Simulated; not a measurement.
# Run report: CH$_{7}$FSi$_{3}$, single-point calculation

System: CH$_{7}$FSi$_{3}$.
Method: RKS BHLYP/6-31G.

The geometry comes from this level: PBE0-D4/def2-TZVP. Figures and captions count atoms from 1; the log counts them from 0 in places.

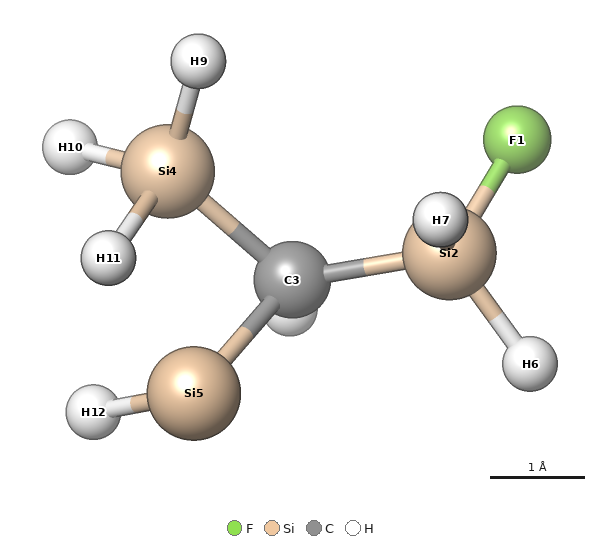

The structure (ball-and-stick view, seen at a tilt; atoms are numbered from 1 in the order of the input). Bond lengths as drawn: C–H 1.09 Å, C–Si 1.82 to 1.99 Å, F–Si 1.61 Å and H–Si 1.48 to 1.63 Å.

The input
```yaml
crystal:
  periodic: [false, false, false]
  atoms:
    - {symbol: F, position_ang: [-2.497759, -0.436572, 1.360797]}
    - {symbol: Si, position_ang: [-1.446002, 0.680455, 0.888649]}
    - {symbol: C, position_ang: [-0.376198, 0.063331, -0.468936]}
    - {symbol: Si, position_ang: [0.947210, -1.132465, -0.091616]}
    - {symbol: Si, position_ang: [1.175782, 1.268573, -0.794054]}
    - {symbol: H, position_ang: [-2.241321, 1.856788, 0.459680]}
    - {symbol: H, position_ang: [-0.600997, 1.019809, 2.061889]}
    - {symbol: H, position_ang: [-0.907472, -0.171778, -1.391545]}
    - {symbol: H, position_ang: [1.082926, -1.618389, 1.299930]}
    - {symbol: H, position_ang: [1.282162, -2.151213, -1.105844]}
    - {symbol: H, position_ang: [2.139713, -0.028328, -0.065840]}
    - {symbol: H, position_ang: [1.518856, 0.594587, -2.119110]}
basis:
  gaussian: {orbitals: 6-31G}
hamiltonian: {xc: {name: BHLYP}}
output: {forces: true}
```

Run as:
```bash
dft run in.yaml --threads 4 --pin off --events-out ev --progress --plain --max-ram 10444MiB
```

The program's output
```
Functional definition: BHLYP
  name "BHLYP"
  cite "Becke, J. Chem. Phys. 98, 1372 (1993) doi:10.1063/1.464304"
  cite "Becke, Phys. Rev. A 38, 3098 (1988) doi:10.1103/PhysRevA.38.3098"
  cite "Lee, Yang & Parr, Phys. Rev. B 37, 785 (1988) doi:10.1103/PhysRevB.37.785"
  parameter a = 0.5
  exchange = (1 - a)*b88_x + a*exact_x
  correlation = lyp_c
846 factors; integrals over basis functions are off by at most 1.8e-4 eV
mean field evaluation 1: about -27488.9928 eV, gradient 4.3e1 eV
mean field evaluation 2: about -27488.4932 eV, gradient 4.5e1 eV
mean field evaluation 4: about -27492.8747 eV, gradient 1.7e0 eV
mean field evaluation 8: about -27493.2626 eV, gradient 6.3e-2 eV
mean field evaluation 16: about -27493.2627 eV, gradient 3.7e-5 eV
mean field -27493.26274305 eV, -1010.3587702045 hartree, gradient 3.7e-5 eV, S^2 0.000000; 0 other end points of the search recorded, 0 dependent functions left out
the calculation of the forces begins
reference -27493.26293174 eV, -1010.3587771387 hartree; 32, 32 occupied and 39, 39 virtual orbitals, 846 factors
Total energy: -27493.26293174 eV, -1010.3587771387 hartree
Atom 0 at    -2.497759    -0.436572     1.360797 Å, force    -2.080465    -2.161905     0.968193 eV/Å
Atom 1 at    -1.446002     0.680455     0.888649 Å, force     1.604504     2.179467    -0.618138 eV/Å
Atom 2 at    -0.376198     0.063331    -0.468936 Å, force    -0.298950     0.141417    -0.608935 eV/Å
Atom 3 at     0.947210    -1.132465    -0.091616 Å, force     0.415127    -1.576246     0.634217 eV/Å
Atom 4 at     1.175782     1.268573    -0.794054 Å, force     0.242237     1.425651    -0.448223 eV/Å
Atom 5 at    -2.241321     1.856788     0.459680 Å, force    -0.060518     0.070351    -0.058470 eV/Å
Atom 6 at    -0.600997     1.019809     2.061889 Å, force     0.060834    -0.008586     0.040622 eV/Å
Atom 7 at    -0.907472    -0.171778    -1.391545 Å, force     0.089073     0.098705     0.290391 eV/Å
Atom 8 at     1.082926    -1.618389     1.299930 Å, force    -0.027129    -0.028081     0.032563 eV/Å
Atom 9 at     1.282162    -2.151213    -1.105844 Å, force     0.027471     0.001109    -0.050829 eV/Å
Atom 10 at     2.139713    -0.028328    -0.065840 Å, force     0.010613    -0.232632     0.095672 eV/Å
Atom 11 at     1.518856     0.594587    -2.119110 Å, force     0.017204     0.090751    -0.277063 eV/Å
Dipole moment:     0.272695    -0.179546    -0.257603 e Å
```

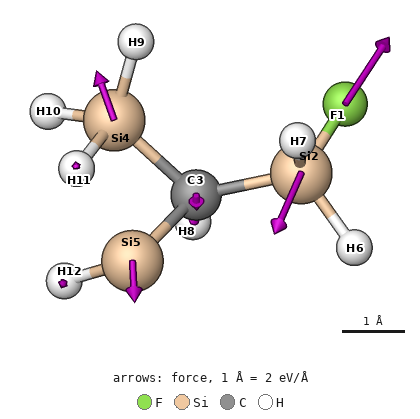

Forces on the atoms as pink arrows (ball-and-stick view, seen on its broad side; atoms are numbered from 1 in the order of the input); the smallest are left out. The largest act on F1 (3.15 eV/Å); Si2 (2.78 eV/Å); Si4 (1.75 eV/Å); Si5 (1.51 eV/Å). The geometry is not a stationary point of this energy.

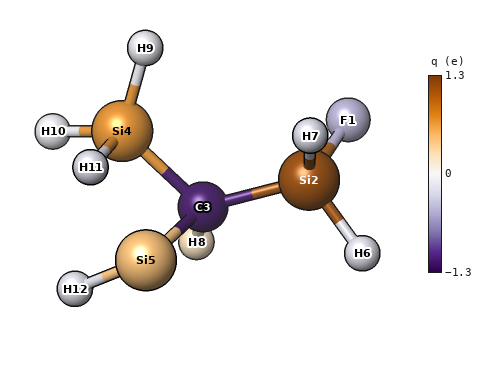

Mulliken charges, as the colour of each atom (ball-and-stick view, seen at a tilt; atoms are numbered from 1 in the order of the input; Mulliken charges depend strongly on the basis). By element: F −0.51, Si +0.44 to +1.17, C −1.19 and H −0.19 to +0.26 e.

Key numbers

- outcome: converged
- total energy: −27493.2629 eV
- SCF solution under orbital rotations: stable
- largest force (length of the vector): 3.153 eV/Å
- dipole moment: 2.00 D
- hardware: 4 threads of AMD EPYC, 23 GiB of memory available, shared host
- wall time: 1.4 s (CPU time 4.7 s)
- peak memory: 0.61 GiB
